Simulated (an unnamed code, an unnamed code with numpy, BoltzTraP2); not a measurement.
# Carriers in VO, part 4 of 5

How do electrons and holes move in VO? Find the band edges, their curvature and the transport coefficients against doping.

unnamed code; DFT PBEsol+U, scalar-relativistic, plane waves, PAW.

So far. Step 6 (Locating the extrema): At this level the gap is 2.35 eV on the k-mesh of the self-consistent run, which can miss the band edges. The cell carries a net spin moment of 0.00 μB and an absolute one of 5.60 μB, so the moments cancel. Step 8 (Effective masses): The refined gap is 2.353 eV, within a few meV of the value on the ground-state mesh.

### 9. Boltzmann transport at constant relaxation time

The bands are interpolated by star functions and summed on a fine mesh. With rigid bands and one relaxation time τ, the Seebeck coefficient is free of τ and the conductivities scale with it.

This step: DFT PBEsol+U, scalar-relativistic, plane waves, PAW (unnamed code with numpy post-processing).

This step gave:

```
hole density-of-states mass at 300 K     : 26.8 m_e, all valleys
electron density-of-states mass at 300 K : 0.421 m_e, all valleys; rough where light
gap used                                 : 2.353 eV
```

Rigid bands, constant relaxation time; rows that the mesh does not resolve are left out; y agrees with x. Transport, by row, the first 40 of 48 rows:

```
T (K)  doping (cm^-3, + holes)  mu - E_VBM (eV)  S x (uV/K)  S z (uV/K)  sigma/tau x (1/(Ω m s))  sigma/tau z (1/(Ω m s))  kappa_e/tau x (W/(m K s))  kappa_e/tau z (W/(m K s))  S² sigma/tau x (W/(m K² s))  S² sigma/tau z (W/(m K² s))  R_H, B along z (cm³/C)  Lorenz number (1e-8 V²/K²)  conductivity mass (m_e)  minority/majority carriers  mean S with tau ~ 1/DOS (uV/K)
  300                 -1.00e21            2.825       -39.1       -36.1                  2.96e19                  2.66e19                    2.37e14                    2.11e14                      4.52e10                      3.46e10                -0.00108                        2.66                    0.986                    1.20e-47                            11.6
  300                 -3.00e20            2.646       -38.7       -37.8                  1.24e19                  1.16e19                    9.11e13                    8.46e13                      1.86e10                      1.65e10                 -0.0159                        2.44                    0.696                    4.10e-44                             3.3
  300                 -1.00e20            2.516       -63.5       -61.6                  5.31e18                  5.05e18                    3.64e13                    3.46e13                      2.14e10                      1.91e10                 -0.0583                        2.28                     0.54                    1.90e-41                           -24.1
  300                 -3.00e19            2.425      -119.8      -117.8                  1.79e18                  1.75e18                    1.12e13                    1.08e13                      2.57e10                      2.43e10                  -0.204                        2.08                    0.475                    2.10e-39                           -75.6
  300                 -1.00e19            2.375        -194      -192.2                  6.24e17                  6.13e17                    3.66e12                    3.54e12                      2.35e10                      2.27e10                  -0.619                        1.95                    0.454                    4.40e-38                          -144.5
  300                 -3.00e18            2.335      -289.1      -287.7                  1.90e17                  1.88e17                    1.08e12                    1.04e12                      1.59e10                      1.55e10                   -2.07                        1.87                    0.446                    6.80e-37                          -236.7
  300                 -1.00e18            2.304      -381.2      -379.9                  6.38e16                  6.30e16                    3.57e11                    3.45e11                       9.28e9                       9.08e9                   -6.21                        1.85                    0.443                    6.80e-36                          -327.7
  300                 -1.00e17            2.244      -578.4      -577.1                  6.40e15                  6.31e15                    3.56e10                    3.44e10                       2.14e9                       2.10e9                   -62.1                        1.84                    0.442                    7.10e-34                          -524.4
  300                  1.00e17           0.2704        1119        1070                  5.55e14                  8.82e13                     2.44e9                     3.12e8                       6.95e8                       1.01e8                   -15.1                        1.45                     7.05                    7.10e-34                            1087
  300                  1.00e18           0.2108       920.5       871.5                  5.55e15                  8.82e14                    2.44e10                     3.12e9                       4.71e9                       6.70e8                   -1.51                        1.45                     7.05                    7.10e-36                           888.3
  300                  3.00e18           0.1824       825.8       776.8                  1.67e16                  2.65e15                    7.33e10                     9.35e9                      1.14e10                       1.60e9                  -0.505                        1.45                     7.05                    7.90e-37                           793.7
  300                  1.00e19           0.1513       722.1       673.1                  5.55e16                  8.82e15                    2.44e11                    3.11e10                      2.90e10                       4.00e9                  -0.152                        1.45                     7.05                    7.10e-38                             690
  300                  3.00e19           0.1228       627.4       578.5                  1.67e17                  2.64e16                    7.33e11                    9.34e10                      6.56e10                       8.84e9                 -0.0508                        1.45                     7.05                    7.90e-39                           595.5
  300                  1.00e20           0.0916       523.8       474.9                  5.55e17                  8.78e16                    2.44e12                    3.11e11                      1.52e11                      1.98e10                 -0.0155                        1.44                     7.06                    7.00e-40                           492.4
  300                  3.00e20           0.0627       429.5       380.7                  1.66e18                  2.61e17                    7.30e12                    9.31e11                      3.07e11                      3.78e10                -0.00537                        1.44                     7.07                    7.70e-41                           399.5
  300                  1.00e21             0.03       326.9       278.5                  5.53e18                  8.42e17                    2.41e13                    3.07e12                      5.91e11                      6.53e10                -0.00183                        1.44                      7.1                    6.50e-42                           301.9
  600                 -1.00e21            2.802       -87.9       -81.7                  2.99e19                  2.66e19                    5.53e14                    4.77e14                      2.31e11                      1.78e11                -0.00145                        3.05                    0.977                    2.70e-23                            16.1
  600                 -3.00e20            2.625       -85.9       -82.8                  1.19e19                  1.10e19                    1.90e14                    1.72e14                      8.77e10                      7.56e10                 -0.0153                        2.64                    0.729                    2.70e-21                            -6.7
  600                 -1.00e20            2.494      -124.9      -121.9                  4.89e18                  4.63e18                    6.65e13                    6.19e13                      7.64e10                      6.88e10                 -0.0567                        2.25                    0.586                    1.00e-19                           -57.3
  600                 -3.00e19            2.391      -201.2      -198.1                  1.63e18                  1.56e18                    2.00e13                    1.88e13                      6.58e10                      6.13e10                    -0.2                        2.03                    0.527                    2.50e-18                          -136.2
  600                 -1.00e19            2.321      -286.5      -283.4                  5.60e17                  5.42e17                    6.61e12                    6.23e12                      4.60e10                      4.35e10                  -0.607                        1.95                    0.508                    3.00e-17                          -221.3
  600                 -3.00e18            2.253      -386.7      -383.7                  1.70e17                  1.65e17                    1.98e12                    1.86e12                      2.55e10                      2.43e10                   -2.03                        1.92                    0.502                    3.60e-16                          -321.3
  600                 -1.00e18            2.195      -480.4      -477.4                  5.69e16                  5.52e16                    6.58e11                    6.21e11                      1.31e10                      1.26e10                    -6.1                        1.91                      0.5                    3.40e-15                          -414.8
  600                 -1.00e17            2.075      -678.3      -675.3                  5.70e15                  5.53e15                    6.57e10                    6.20e10                       2.62e9                       2.52e9                     -61                         1.9                    0.499                    3.40e-13                          -612.7
  600                  1.00e17           0.5909        1169        1140                  5.27e14                  6.06e13                     3.82e9                     4.74e8                       7.20e8                     78700000                   -28.3                        1.21                     7.58                    3.40e-13                               -
  600                  1.00e18           0.4719       970.4       941.4                  5.27e15                  6.06e14                    3.82e10                     4.74e9                       4.97e9                       5.37e8                   -2.83                        1.21                     7.58                    3.40e-15                           984.9
  600                  3.00e18           0.4151       875.7       846.8                  1.58e16                  1.82e15                    1.15e11                    1.42e10                      1.21e10                       1.30e9                  -0.944                        1.21                     7.58                    3.80e-16                           890.3
  600                  1.00e19           0.3528         772         743                  5.27e16                  6.06e15                    3.82e11                    4.74e10                      3.14e10                       3.34e9                  -0.283                        1.21                     7.58                    3.40e-17                           786.5
  600                  3.00e19            0.296       677.3       648.4                  1.58e17                  1.82e16                    1.15e12                    1.42e11                      7.26e10                       7.64e9                 -0.0944                        1.21                     7.58                    3.80e-18                           691.9
  600                  1.00e20           0.2336       573.5       544.7                  5.27e17                  6.05e16                    3.82e12                    4.75e11                      1.73e11                      1.79e10                 -0.0284                        1.21                     7.58                    3.40e-19                           588.2
  600                  3.00e20           0.1763       478.8       450.1                  1.58e18                  1.81e17                    1.15e13                    1.43e12                      3.62e11                      3.66e10                 -0.0095                        1.22                     7.59                    3.80e-20                           493.8
  600                  1.00e21           0.1126       374.8       346.9                  5.26e18                  5.95e17                    3.85e13                    4.77e12                      7.39e11                      7.15e10                -0.00289                        1.22                      7.6                    3.30e-21                           390.8
  900                 -1.00e21            2.765        -136      -125.7                  2.99e19                  2.62e19                    8.70e14                    7.26e14                      5.53e11                      4.13e11                -0.00178                        3.19                    0.984                    4.80e-15                             9.1
  900                 -3.00e20            2.588      -146.6      -139.2                  1.12e19                  1.02e19                    3.17e14                    2.73e14                      2.40e11                      1.98e11                 -0.0142                        3.09                    0.779                    1.60e-13                           -29.9
  900                 -1.00e20            2.452      -192.4      -186.3                  4.37e18                  4.09e18                    1.09e14                    9.59e13                      1.62e11                      1.42e11                 -0.0535                        2.72                    0.659                    2.70e-12                           -94.6
  900                 -3.00e19            2.332      -274.2      -268.6                  1.42e18                  1.34e18                    3.25e13                    2.90e13                      1.07e11                      9.71e10                  -0.191                        2.49                    0.606                    4.20e-11                          -183.9
  900                 -1.00e19            2.238        -362      -356.5                  4.86e17                  4.62e17                    1.08e13                    9.65e12                      6.37e10                      5.87e10                  -0.582                        2.42                    0.589                    4.20e-10                          -273.7
  900                 -3.00e18            2.142      -463.2      -457.8                  1.47e17                  1.40e17                    3.23e12                    2.89e12                      3.16e10                      2.94e10                   -1.95                        2.39                    0.583                     4.90e-9                          -375.6
  900                 -1.00e18            2.055      -557.2      -551.8                  4.92e16                  4.69e16                    1.08e12                    9.64e11                      1.53e10                      1.43e10                   -5.86                        2.38                    0.582                     4.50e-8                          -469.7
  900                 -1.00e17            1.876      -755.2      -749.9                  4.93e15                  4.69e15                    1.08e11                    9.64e10                       2.81e9                       2.64e9                   -58.6                        2.38                    0.581                     4.50e-6                          -667.9
```

Mean of the diagonal. Seebeck coefficient against p-type doping:

| p-type doping (cm^-3) | 300 K (μV/K) | 600 K (μV/K) | 900 K (μV/K) |
| --- | --- | --- | --- |
| 1.0e17 | 1103 | 1159 | 1188 |
| 1.0e18 | 904 | 961 | 990 |
| 3.0e18 | 810 | 866 | 895 |
| 1.0e19 | 706 | 762 | 791 |
| 3.0e19 | 611 | 668 | 696 |
| 1.0e20 | 508 | 564 | 593 |
| 3.0e20 | 413 | 469 | 498 |
| 1.0e21 | 311 | 366 | 394 |

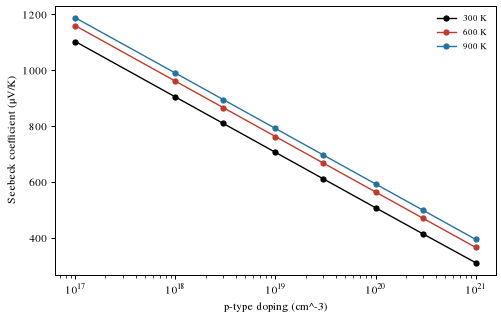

Seebeck coefficient, plotted against p-type doping.

The density of states has structure finer than the step of the table below, so its rows give means over 0.25 eV, whole bins alone (the curve runs from -1.5 to 3.84 eV). Peaks (eV: height): -1.040: 3.85, -0.060: 16.9, 3.780: 9.20.

The density of states by energy, zero at the valence-band maximum; means over each step:

```csv
energy (eV),density of states (states/eV/cell)
-1.25,2.80
-1.00,3.23
-0.75,2.30
-0.50,3.07
-0.25,5.65
0.00,4.29
0.25,0
0.50,0
0.75,0
1.00,0
1.25,0
1.50,0
1.75,0
2.00,0
2.25,7.5e-4
2.50,0.0387
2.75,0.170
3.00,0.861
3.25,2.13
3.50,3.72
```

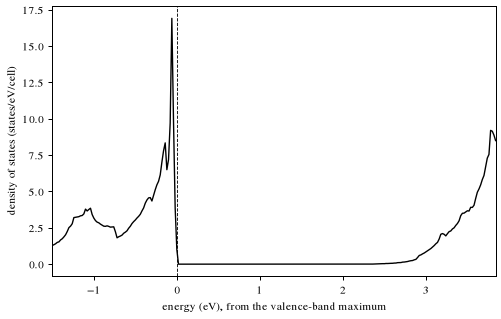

Density of states, plotted against energy.

Settings: bands on 18×18×18 points, 3239 star functions (5 a point), sums on 120×120×120; no shift of the gap.

Wall times in the study that this comes from, which may hold more runs than are used here (unnamed code, PBEsol+U, spin-polarised, VO, 4 atoms, cutoff 420 eV), all on 2 threads of AMD EPYC 9R45 (Zen 5), shared host:

| run | k-mesh | dense mesh | runs | wall time |
| --- | --- | --- | --- | --- |
| SCF | 6×6×6 | – | 1 | 1.4 s |
| cell relaxation | 12×12×12 | – | 2 | 17 to 36 s each |
| SCF | 12×12×12 | – | 1 | 14 s |
| SCF, dense-mesh levels and bands, from a saved state | 12×12×12 | 18×18×18 | 1 | 9.8 s |
| SCF and states at listed k-points, from a saved state | 12×12×12 | – | 3 | 3.5 to 5.8 s each |

(Part 4 of 5 ends here.)

[Launcher and loader lines and one remark on files are left out of these logs.]

[Logs are printed without paths, hosts, clocks, repeated set-up lines and the standing remarks that a program may print on its own settings, such as how far it seeks lower states.]

[Hosts, paths, dates, database ids (printed as entryN), source tags and the programs' standing remarks are cut or masked in the printed files.]
